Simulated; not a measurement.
# TiMo: one candidate of a structure search

Where does this trial cell of TiMo go when cell and atoms are let free?

Method: DFT PBE, scalar-relativistic, plane waves, PAW.

## 1. The structure to begin with

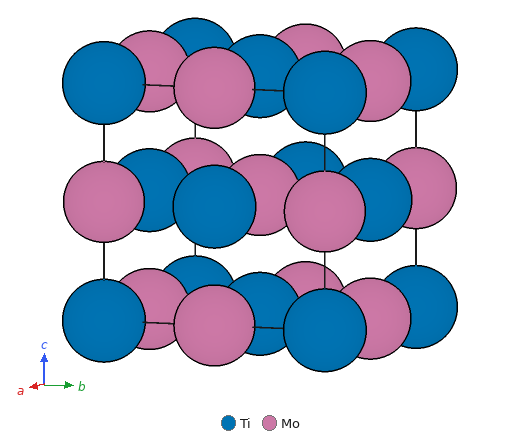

The starting structure, seen slightly off an axis (titanium blue, molybdenum pink). Atoms on the faces are drawn again on the opposite ones. The cell drawn here is the conventional one.

Coordinates:

```cif
data_structure
_symmetry_space_group_name_H-M 'P 1'
_symmetry_Int_Tables_number 1
_cell_length_a 3.3300
_cell_length_b 3.3300
_cell_length_c 3.3300
_cell_angle_alpha 60.000
_cell_angle_beta 60.000
_cell_angle_gamma 60.000
_cell_volume 26.11
loop_
_atom_site_label
_atom_site_type_symbol
_atom_site_fract_x
_atom_site_fract_y
_atom_site_fract_z
_atom_site_occupancy
Ti1 Ti 0.00000 0.00000 0.00000 1
Mo1 Mo 0.50000 0.50000 0.50000 1
```

Recipe of the guess: species swapped into a database cell of NbC (Fm-3m, No. 225), with Ti on the Nb sites and Mo on the C sites. Lengths come from tabulated atomic sizes and are only a guess.

## 2. A first look at the guess

input.yaml

```yaml
crystal:
  lattice:
    - [0.0, 2.35469682, 2.35469682]
    - [2.35469682, 0.0, 2.35469682]
    - [2.35469682, 2.35469682, 0.0]
  atoms:
    - { symbol: Ti, position: [0.0, 0.0, 0.0] }
    - { symbol: Mo, position: [0.5, 0.5, 0.5] }
basis:
  ecutwfc: 420
kpoints:
  mp_grid: { grid: [6, 6, 6] }
hamiltonian:
  xc: pbe
scf:
  occupations: { method: gaussian, width: 0.1 }
  lower_state_search: "off"
output:
  forces: true
  stress: true
  eigenvalues: true
```

Command:

```bash
$ dft run input.yaml --threads 1 --pin off --max-ram 2560MiB --backend cpu --events-out ev --progress --plain --runs-dir out
```

Output, cut to the lines that bear on the results:

```text
Warning: RAYON_NUM_THREADS=1 ignored (pool sized by the plan → 1); use --threads N
[...]
Pseudopotentials: kind: paw
Pseudopotential: Ti, paw, valence charge 12, recommended cutoff 420 eV (normal), Ti.paw
Pseudopotential: Mo, paw, valence charge 14, recommended cutoff 420 eV (normal), Mo.paw
Functional definition: PBE
[...]
Crystal: 2 atoms, lattice volume = 26.112 Å³
Basis set: ecut = 420 eV, 531 PW (Γ), exchange–correlation on 48×48×48 points (8 copies of the dense FFT grid, shifted against one another)
Bands: 17, of which v1, the nominal top of the filled ones, is band 13 counted from 1 (12 counted from 0)
Symmetry: 48 space group operations
Space group: Fm-3m (ITA 225), of the structure as read, at distance tolerance 3.0e-5 Å
k-points: 16 of 216
[...]
SCF iter   1: F=—  HF=-7452.559650 eV  |F-HF|=—  |Δ(HF+E_count)|=         —  Δρ=1.28e-2  dr2=2.17e-2  ethr=1.77e-3  ⟨swp⟩=4.6  Hψ=1154  notcnv=0
[...]
SCF iter   6: F=-7452.555930 eV  HF=-7452.555930 eV  |F-HF|=7.26e-10  |Δ(HF+E_count)|=   2.64e-9  Δρ=2.09e-6  dr2=1.07e-9  ethr=1.26e-10  ⟨swp⟩=2.8  Hψ=889  notcnv=0
[...]
SCF converged after 6 iterations
Free energy (F): -7452.555930 eV
[...]
E sigma→0 (E₀):  -7452.550130 eV
Entropy (-TS):   -0.011599 eV (-5.800 meV/atom)
Fermi energy:    21.738396 eV
[...]
--- Forces (eV/Å), atoms counted from 1 ---
  atom   1  Ti    -0.00000000     0.00000000    -0.00000000
  atom   2  Mo     0.00000000    -0.00000000     0.00000000
[...]
--- Stress (GPa, compression-positive) ---
       68.777562       0.000000      -0.000000
        0.000000      68.777562      -0.000000
       -0.000000      -0.000000      68.777562
  P = ⅓ Tr σ = 68.7776 GPa (687.776 kbar)
--- Band table (eV; the first three rows and the last of 16) ---
  k-point 0: bands = ["-38.5346", "-34.1150", "-12.9354", "-12.9354", "-12.9354", "-10.2070", "-10.2070", "-10.2070", "15.2705", "17.8981", "17.8981", "17.9370", "17.9370", "17.9370", "27.5189", "27.5189", "27.5189"]
[...]
```

Wall time 0.85 s (1 thread of Intel Xeon at 2.70GHz, shared host); peak memory 0.31 GiB.

Read-out: pressure 68.8 GPa, largest force 0.00 eV/Å, gap on this mesh none (metal). A cheap, loose relaxation comes first.

## 3. Rough relaxation on the coarse mesh

Changes to input.yaml since step 2:

```diff
@@ -21 +21,6 @@
   eigenvalues: true
+relax:
+  adjacent_minimum: "off"
+  f_tol: 0.04
+  max_steps: 70
+  cell: { stress_tol: 0.4 }
```

Command:

```bash
$ dft run input.yaml --threads 1 --pin off --max-ram 2560MiB --backend cpu --events-out ev --progress --plain --runs-dir out
```

Output:

```text
Warning: RAYON_NUM_THREADS=1 ignored (pool sized by the plan → 1); use --threads N
Engine: dft, x86_64-unknown-linux-gnu
[... 4 set-up lines as earlier in the session ...]
  parameter kappa = 0.804
  parameter beta = 0.06672455060314922
  exchange = pbe_x(kappa = kappa, mu = beta*pi^2/3)
  correlation = pbe_c(beta = beta)
Crystal: 2 atoms, lattice volume = 26.112 Å³
Basis set: ecut = 420 eV, 531 PW (Γ), exchange–correlation on 48×48×48 points (8 copies of the dense FFT grid, shifted against one another)
Bands: 17, of which v1, the nominal top of the filled ones, is band 13 counted from 1 (12 counted from 0)
[... 2 set-up lines as earlier in the session ...]
k-points: 16 of 216
Non-local potential: Ti, projectors of the file, l = 0: 3, l = 1: 2, l = 2: 3, l = 3: 1
Non-local potential: Mo, projectors of the file, l = 0: 3, l = 1: 2, l = 2: 2, l = 3: 1
PAW form: soft (Blöchl's): semilocal exchange-correlation on the pseudo side does not see the compensation charge
PAW one-centre angular grid: Ti, 590 points (default); XC on 64 Gauss nodes
PAW one-centre angular grid: Mo, 590 points (default); XC on 64 Gauss nodes
Initial density: superposition of atomic densities (neutral atoms: chi_scale 0, normalization atom), corrected by the library's trained network
Initial wavefunctions: pseudopotential atomic-orbital guess
Functional: x = pbe(κ = 0.804, μ = 0.2195149727645171), c = pbe(β = 0.06672455060314922)
SCF iter   1: F=—  HF=-7452.559650 eV  |F-HF|=—  |Δ(HF+E_count)|=         —  Δρ=1.28e-2  dr2=2.17e-2  ethr=1.77e-3  ⟨swp⟩=4.6  Hψ=1154  notcnv=0
preconditioner: auto → none  [insulator: Δε(μ)=0.110 eV  Ē_g=4.906 eV  σ=0.100 eV  W_gap=0.55  n_scr=14 (ndim 8)  ℏωp=23.0 eV  f_vac=0.000  D(μ)=2.42/eV (n_scr^D=26)  ε∞_Penn≈22.9]
SCF iter   2: F=—  HF=-7452.556047 eV  |F-HF|=—  |Δ(HF+E_count)|=   3.60e-3  Δρ=5.88e-3  dr2=3.02e-3  ethr=8.36e-5  ⟨swp⟩=2.1  Hψ=446  notcnv=0  defer=2
SCF iter   3: F=—  HF=-7452.555938 eV  |F-HF|=—  |Δ(HF+E_count)|=   1.09e-4  Δρ=1.12e-3  dr2=1.37e-4  ethr=1.16e-5  ⟨swp⟩=1.0  Hψ=269  notcnv=0  defer=2
SCF iter   4: F=—  HF=-7452.555928 eV  |F-HF|=—  |Δ(HF+E_count)|=   9.67e-6  Δρ=1.45e-4  dr2=2.22e-6  ethr=5.29e-7  ⟨swp⟩=2.1  Hψ=350  notcnv=0  defer=2
SCF iter   5: F=—  HF=-7452.555930 eV  |F-HF|=—  |Δ(HF+E_count)|=   1.78e-6  Δρ=9.71e-6  dr2=3.27e-8  ethr=8.55e-9  ⟨swp⟩=2.0  Hψ=322  notcnv=0  defer=2
SCF iter   6: F=-7452.555930 eV  HF=-7452.555930 eV  |F-HF|=7.26e-10  |Δ(HF+E_count)|=   2.64e-9  Δρ=2.09e-6  dr2=1.07e-9  ethr=1.26e-10  ⟨swp⟩=2.8  Hψ=889  notcnv=0
SCF 1 converged in 6 iterations: F = -7452.555930 eV  dr2 = 1.07e-9
relax step   1: F+E_penalty+E_count = -7452.55592993 eV  Δ(F+E_penalty+E_count) = +0.000e0 eV  max|allowed force component| = 3.754e-29 eV/Å  Δτ_max = 0.0000 Å  P = +68.778 GPa  Ω = 26.112 Å³  (6 SCF iters, dr2 threshold 1.00e-7 eV, accepted)
Crystal: 2 atoms, lattice volume = 30.120 Å³
Basis set: ecut = 420 eV, 609 PW (Γ), exchange–correlation on 48×48×48 points (8 copies of the dense FFT grid, shifted against one another)
Initial density: handed on by an earlier stage of this run
Initial wavefunctions: those handed on with the density
iter 1 solved again at ethr=1.08e-3 eV; its pass at ethr=3.10e-3 eV (dr2=2.81e-1 eV) is discarded
SCF iter   1: F=—  HF=-7453.727660 eV  |F-HF|=—  |Δ(HF+E_count)|=         —  Δρ=2.47e-2  dr2=2.80e-1  ethr=1.08e-3  ⟨swp⟩=1.1  Hψ=1774  notcnv=0
preconditioner: auto → none  [insulator: Δε(μ)=0.192 eV  Ē_g=4.355 eV  σ=0.100 eV  W_gap=0.79  n_scr=14 (ndim 8)  ℏωp=21.4 eV  f_vac=0.000  D(μ)=1.01/eV (n_scr^D=8)  ε∞_Penn≈25.1]
SCF iter   2: F=—  HF=-7453.697091 eV  |F-HF|=—  |Δ(HF+E_count)|=   3.06e-2  Δρ=7.97e-3  dr2=2.94e-2  ethr=1.08e-3  ⟨swp⟩=2.1  Hψ=372  notcnv=0
SCF iter   3: F=—  HF=-7453.694794 eV  |F-HF|=—  |Δ(HF+E_count)|=   2.30e-3  Δρ=6.75e-4  dr2=5.82e-5  ethr=1.13e-4  ⟨swp⟩=2.0  Hψ=404  notcnv=0
SCF iter   4: F=—  HF=-7453.694858 eV  |F-HF|=—  |Δ(HF+E_count)|=   6.46e-5  Δρ=2.53e-4  dr2=1.68e-5  ethr=2.24e-7  ⟨swp⟩=2.1  Hψ=467  notcnv=0
SCF iter   5: F=—  HF=-7453.694855 eV  |F-HF|=—  |Δ(HF+E_count)|=   3.63e-6  Δρ=5.43e-5  dr2=6.55e-7  ethr=6.46e-8  ⟨swp⟩=2.9  Hψ=498  notcnv=0
SCF iter   6: F=-7453.694855 eV  HF=-7453.694855 eV  |F-HF|=7.49e-8  |Δ(HF+E_count)|=   1.24e-7  Δρ=1.35e-5  dr2=8.14e-8  ethr=7.69e-10  ⟨swp⟩=5.2  Hψ=1158  notcnv=0
SCF 2 converged in 6 iterations: F = -7453.694855 eV  dr2 = 8.14e-8
relax step   2: F+E_penalty+E_count = -7453.69485467 eV  Δ(F+E_penalty+E_count) = -1.139e0 eV  max|allowed force component| = 2.150e-29 eV/Å  Δτ_max = 0.0000 Å  P = +26.281 GPa  Ω = 30.120 Å³  energy of the carried Pulay correction = -1.313e-3 eV  (6 SCF iters, dr2 threshold 2.00e-7 eV, accepted)
Crystal: 2 atoms, lattice volume = 33.268 Å³
Basis set: ecut = 420 eV, 645 PW (Γ), exchange–correlation on 48×48×48 points (8 copies of the dense FFT grid, shifted against one another)
iter 1 solved again at ethr=5.75e-4 eV; its pass at ethr=3.10e-3 eV (dr2=1.49e-1 eV) is discarded
SCF iter   1: F=—  HF=-7454.015219 eV  |F-HF|=—  |Δ(HF+E_count)|=         —  Δρ=1.66e-2  dr2=1.49e-1  ethr=5.75e-4  ⟨swp⟩=1.0  Hψ=1751  notcnv=0
preconditioner: auto → none  [insulator: Δε(μ)=0.183 eV  Ē_g=3.906 eV  σ=0.100 eV  W_gap=0.80  n_scr=14 (ndim 8)  ℏωp=20.4 eV  f_vac=0.000  D(μ)=1.55/eV (n_scr^D=14)  ε∞_Penn≈28.2]
SCF iter   2: F=—  HF=-7454.001096 eV  |F-HF|=—  |Δ(HF+E_count)|=   1.41e-2  Δρ=5.13e-3  dr2=1.38e-2  ethr=5.75e-4  ⟨swp⟩=2.1  Hψ=366  notcnv=0
SCF iter   3: F=—  HF=-7454.000085 eV  |F-HF|=—  |Δ(HF+E_count)|=   1.01e-3  Δρ=5.17e-4  dr2=3.82e-5  ethr=5.31e-5  ⟨swp⟩=2.0  Hψ=314  notcnv=0
SCF iter   4: F=—  HF=-7454.000117 eV  |F-HF|=—  |Δ(HF+E_count)|=   3.21e-5  Δρ=1.80e-4  dr2=9.09e-6  ethr=1.47e-7  ⟨swp⟩=2.0  Hψ=467  notcnv=0
SCF iter   5: F=—  HF=-7454.000116 eV  |F-HF|=—  |Δ(HF+E_count)|=   9.27e-7  Δρ=3.30e-5  dr2=2.45e-7  ethr=3.50e-8  ⟨swp⟩=2.9  Hψ=485  notcnv=0
SCF iter   6: F=-7454.000116 eV  HF=-7454.000116 eV  |F-HF|=4.96e-8  |Δ(HF+E_count)|=   5.35e-8  Δρ=1.04e-5  dr2=5.34e-8  ethr=7.69e-10  ⟨swp⟩=5.1  Hψ=1244  notcnv=0
SCF 3 converged in 6 iterations: F = -7454.000116 eV  dr2 = 5.34e-8
relax step   3: F+E_penalty+E_count = -7454.00011631 eV  Δ(F+E_penalty+E_count) = -3.053e-1 eV  max|allowed force component| = 1.735e-29 eV/Å  Δτ_max = 0.0000 Å  P = +6.380 GPa  Ω = 33.268 Å³  energy of the carried Pulay correction = -2.221e-3 eV  (6 SCF iters, dr2 threshold 2.00e-7 eV, accepted)
[... 12 lines left out ...]
relax step   4: F+E_penalty+E_count = -7454.02651886 eV  Δ(F+E_penalty+E_count) = -2.640e-2 eV  max|allowed force component| = 2.235e-29 eV/Å  Δτ_max = 0.0000 Å  P = -0.628 GPa  Ω = 34.832 Å³  energy of the carried Pulay correction = -2.637e-3 eV  (6 SCF iters, dr2 threshold 2.00e-7 eV, accepted)
[... 12 lines left out ...]
relax step   5: F+E_penalty+E_count = -7454.02686384 eV  Δ(F+E_penalty+E_count) = -3.450e-4 eV  max|allowed force component| = 1.181e-28 eV/Å  Δτ_max = 0.0000 Å  P = +0.006 GPa  Ω = 34.676 Å³  energy of the carried Pulay correction = -2.596e-3 eV  (6 SCF iters, dr2 threshold 2.00e-7 eV, accepted)
[... 11 lines left out ...]
relax step   6: F+E_penalty+E_count = -7454.03855523 eV  Δ(F+E_penalty+E_count) = -1.169e-2 eV  max|allowed force component| = 9.887e-29 eV/Å  Δτ_max = 0.0000 Å  P = +0.777 GPa  Ω = 34.676 Å³  stress off target by 7.77e-1 GPa  SCF on the basis re-selected at this cell (its energy is not comparable with the rows above)  (6 SCF iters)
[... 14 lines left out ...]
relax step   7: F+E_penalty+E_count = -7454.03901412 eV  Δ(F+E_penalty+E_count) = -4.589e-4 eV  max|allowed force component| = 2.564e-29 eV/Å  Δτ_max = 0.0000 Å  P = +0.063 GPa  Ω = 34.867 Å³  energy of the carried Pulay correction = -3.968e-5 eV  (6 SCF iters, dr2 threshold 2.00e-7 eV, accepted)
iter 1 solved again at ethr=1.34e-8 eV; its pass at ethr=3.10e-3 eV (dr2=3.50e-6 eV) is discarded
SCF iter   1: F=—  HF=-7454.039042 eV  |F-HF|=—  |Δ(HF+E_count)|=         —  Δρ=4.42e-5  dr2=1.81e-8  ethr=1.34e-8  ⟨swp⟩=3.2  Hψ=1977  notcnv=0
preconditioner: auto → Kerker (q_TF=auto, 2.598 Å⁻¹)  [metal: Δε(μ)=0.086 eV  Ē_g=3.671 eV  σ=0.100 eV  W_gap=0.46  n_scr=14 (ndim 8)  ℏωp=19.9 eV  f_vac=0.000  D(μ)=3.21/eV (n_scr^D=50)]
SCF iter   2: F=—  HF=-7454.039051 eV  |F-HF|=—  |Δ(HF+E_count)|=   9.08e-6  Δρ=2.25e-5  dr2=4.64e-9  ethr=6.96e-11  ⟨swp⟩=1.9  Hψ=358  notcnv=0
iter 3 did not close the SCF: its close was put off for the readings that it lacked (scf_convergence_deferred on its scf_iter line)
SCF iter   3: F=-7454.039052 eV  HF=-7454.039052 eV  |F-HF|=1.56e-10  |Δ(HF+E_count)|=   4.73e-7  Δρ=5.17e-7  dr2=2.09e-11  ethr=1.78e-11  ⟨swp⟩=1.1  Hψ=285  notcnv=0
iter 4 did not close the SCF: its close was put off for the readings that it lacked (scf_convergence_deferred on its scf_iter line)
SCF iter   4: F=-7454.039052 eV  HF=-7454.039052 eV  |F-HF|=9.09e-13  |Δ(HF+E_count)|=  1.68e-10  Δρ=1.13e-7  dr2=3.82e-12  ethr=1.00e-12  ⟨swp⟩=1.0  Hψ=272  notcnv=0
iter 5 did not close the SCF: its close was put off for the readings that it lacked (scf_convergence_deferred on its scf_iter line)
SCF iter   5: F=-7454.039052 eV  HF=-7454.039052 eV  |F-HF|=9.09e-13  |Δ(HF+E_count)|=  1.82e-12  Δρ=2.09e-8  dr2=1.65e-13  ethr=1.00e-12  ⟨swp⟩=1.0  Hψ=272  notcnv=0
iter 6 did not close the SCF: its close was put off for the readings that it lacked (scf_convergence_deferred on its scf_iter line)
SCF iter   6: F=-7454.039052 eV  HF=-7454.039052 eV  |F-HF|=1.82e-12  |Δ(HF+E_count)|=    0.00e0  Δρ=6.23e-9  dr2=1.51e-14  ethr=1.00e-12  ⟨swp⟩=1.0  Hψ=272  notcnv=0
SCF iter   7: F=-7454.039052 eV  HF=-7454.039052 eV  |F-HF|=9.09e-13  |Δ(HF+E_count)|=  1.82e-12  Δρ=1.27e-9  dr2=4.70e-16  ethr=1.00e-12  ⟨swp⟩=1.0  Hψ=608  notcnv=0
SCF 8 converged in 7 iterations: F = -7454.039052 eV  dr2 = 4.70e-16
relax step   8: F+E_penalty+E_count = -7454.03905184 eV  Δ(F+E_penalty+E_count) = -3.772e-5 eV  max|allowed force component| = 1.857e-29 eV/Å  Δτ_max = 0.0000 Å  P = +0.060 GPa  Ω = 34.867 Å³  stress off target by 5.99e-2 GPa  SCF on the basis re-selected at this cell (its energy is not comparable with the rows above)  (7 SCF iters)
basis re-selected at this cell: Δ(F+E_penalty+E_count) = -3.772e-5 eV, ΔP = -0.004 GPa vs the last step (what re-selecting the basis moved, of the pressure what is left beyond the Pulay correction that the steps carried, after the strain that the cell walked since its last selection, with what the two solves' SCF thresholds leave and, on support functions, any second-order correction that the steps lacked; it is no measure of the basis error at this ecutwfc). This SCF's stress stands 5.99e-2 GPa from its target on what of the cell is left free (relax.cell.stress_tol is 4.00e-1 GPa) and its largest allowed force component is 1.86e-29 eV/Å (relax.f_tol is 4.00e-2 eV/Å): within both
SCF converged after 7 iterations
Free energy (F): -7454.039052 eV
Harris-Foulkes:  -7454.039052 eV  (|F-HF|=9.09e-13)
Internal energy: -7454.022986 eV  (E = F + TS)
E sigma→0 (E₀):  -7454.031019 eV
Entropy (-TS):   -0.016066 eV (-8.033 meV/atom)
Fermi energy:    15.684808 eV
--- Per-component energies (eV) ---
  E_band       = -250.355745
  E_kinetic    = 716.864211
  E_local      = -1789.936612  (includes V_loc(G=0)·N_el)
  E_nonlocal   = 154.892911
  E_hartree    = 667.828930
  E_xc         = -280.425687
  E_vxc        = -350.260203  (∫ρ·V_xc dr)
  E_paw        = -4250.677931  (= ΣΔE_a)
  E_vpaw       = -317.574081  (= ΣTr[D̂ρ^β])
  E_aug_tail   = 0.000170  (compensation charges beyond the density's cutoff)
  E_ewald      = -2672.568978
  E_smearing   = -0.016066  (= −TS)
  E_closure    = -0.000000  (closes the sum)
  Σ components = -7454.039052   (vs F -7454.039052, Δ=0.00e0)
--- Forces (eV/Å), atoms counted from 1 ---
  atom   1  Ti    -0.00000000     0.00000000    -0.00000000
  atom   2  Mo     0.00000000    -0.00000000    -0.00000000
  max |Σ_I F_I| component: 3.86e-29 eV/Å
--- Stress (GPa, compression-positive) ---
        0.059864      -0.000000      -0.000000
       -0.000000       0.059864      -0.000000
       -0.000000      -0.000000       0.059864
  P = ⅓ Tr σ = 0.0599 GPa (0.599 kbar)
--- Band table (eV; the first three rows and the last of 16) ---
  k-point 0: bands = ["-44.7146", "-40.8253", "-18.9144", "-18.9144", "-18.9144", "-17.0153", "-17.0153", "-17.0153", "9.6347", "12.9821", "12.9821", "13.1925", "13.1925", "13.1925", "19.7281", "19.7281", "19.7281"]
  k-point 1: bands = ["-44.7094", "-40.8290", "-18.9112", "-18.8960", "-18.8960", "-17.0604", "-17.0491", "-17.0491", "10.2279", "13.1330", "13.3167", "13.3167", "13.5814", "13.5814", "19.2449", "19.3529", "19.3529"]
  k-point 2: bands = ["-44.6990", "-40.8366", "-18.9044", "-18.8572", "-18.8572", "-17.1503", "-17.1187", "-17.1187", "11.6783", "13.2023", "14.1739", "14.1739", "14.7199", "14.7199", "18.2815", "18.2815", "18.3648"]
  k-point 15: bands = ["-44.6909", "-40.8363", "-19.1190", "-19.0515", "-18.8977", "-17.1111", "-16.9527", "-16.9251", "12.2506", "13.3952", "13.9920", "14.4181", "14.8886", "17.0173", "17.8416", "17.9894", "18.2462"]
--- Relaxed structure (6 steps of the walk, 6 accepted, 2 SCFs on fresh bases) ---
  F+E_penalty+E_count = -7454.03905184 eV   max|allowed force component| = 1.857e-29 eV/Å   (the final SCF, on the basis selected at the relaxed cell)
  cell:  # Å, volume = 34.8669 Å³
    - [-2.6160113764314163e-33, 2.592951396158187, 2.592951396158187]
    - [2.592951396158187, -2.7205946761465747e-33, 2.592951396158187]
    - [2.592951396158187, 2.592951396158187, -1.0182782546989781e-33]
  atoms:
    - { symbol: Ti, position: [-2.2151727652335804e-35, 3.9191518154145093e-35, 3.5783560053766194e-35] }
    - { symbol: Mo, position: [0.5, 0.5, 0.5] }
```

It took 6.9 s on 1 thread of Intel Xeon at 2.70GHz, shared host; peak memory 0.33 GiB.

The steps of the relaxation:

```
step  E - E(step 1) (eV/cell)  largest force component (eV/Å)  pressure (GPa)  volume (Å³)
   1                   0.0000                          0.0000           68.78        26.11
   2                  -1.1389                          0.0000           26.28        30.12
   3                  -1.4442                          0.0000            6.38        33.27
   4                  -1.4706                          0.0000           -0.63        34.83
   5                  -1.4709                          0.0000            0.01        34.68
   6                  -1.4826                          0.0000            0.78        34.68
   7                  -1.4831                          0.0000            0.06        34.87
   8                  -1.4831                          0.0000            0.06        34.87
```

Step 1 is the start. Steps 6, 8 each repeat the geometry before them on a plane-wave basis chosen anew, so the energy can jump there without any move.

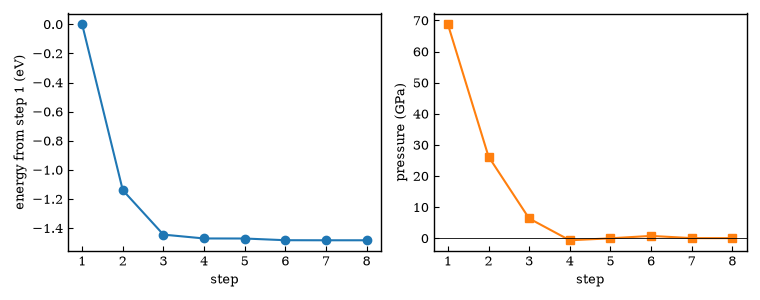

Energy and pressure along the relaxation.

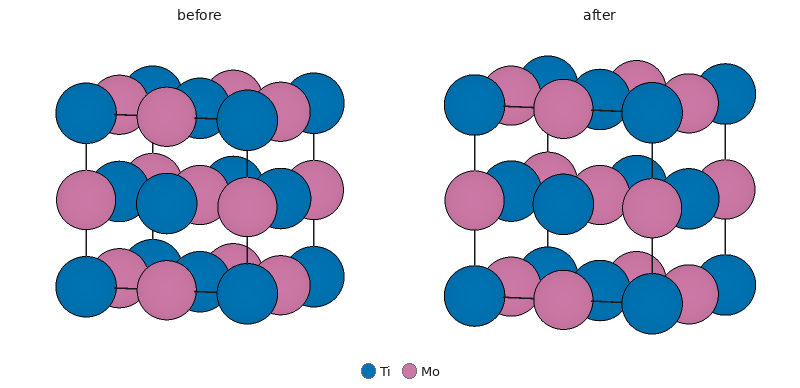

Before and after, at one scale.

Lengths and angles in the start's conventional setting:

|  | before | after | change |
| --- | --- | --- | --- |
| a (Å) | 4.709 | 5.186 | +10.1 % |
| b (Å) | 4.709 | 5.186 | +10.1 % |
| c (Å) | 4.709 | 5.186 | +10.1 % |
| volume (Å³/atom) | 13.06 | 17.43 | +33.5 % |
| shortest distance (Å) | 2.355 | 2.593 | +10.1 % |
| space group (0.01 Å) | Fm-3m | Fm-3m | same |

Forces and stress were held to the start's 48 operations: a distortion of lower symmetry was not tested.

(Continued in part 2 of 2.)
